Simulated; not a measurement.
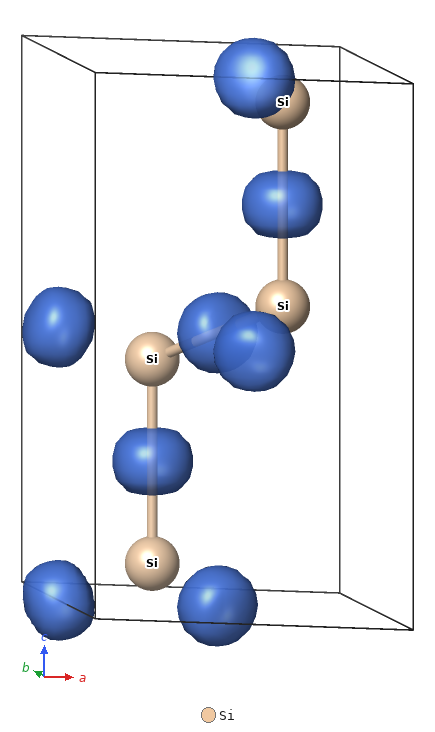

The picture shows: Si. Isosurface of the ELF at 0.9 (blue), seen slightly off an axis. Core shells and regions of very low density are left out. Sticks mark near contacts.

Space group P6₃/mmc; a structure from a database of computed crystals, not necessarily the ambient phase.

Computed with Kohn-Sham DFT of a periodic cell, PBE, built-in PAW.

Core electrons are frozen (PAW), and the valence fields are smoothed inside the atomic spheres.

Identify the bonds, lone pairs and shells in this picture.

The surface consists of eight regions between bonded Si–Si atoms (shared pairs), counted in one cell of 4 atoms. Regions shared between cells count once. Along the contacts the grid gives the following. Si–Si (2.35 Å): the ELF peaks at about 0.95 between the atoms: localised, covalent bonding.

Does the calculation give a band gap?

It is gapped, with a Kohn–Sham gap of 0.42 eV on the k-point mesh, an upper bound to the gap of this method.

Run time: a run of the PBE single point behind this (4 atoms in its input) needed 1.6 s (wall time) on one thread of Intel Xeon at 2.3 GHz, with a peak memory of 0.35 GiB. The host was shared with other jobs. The program was a development build.
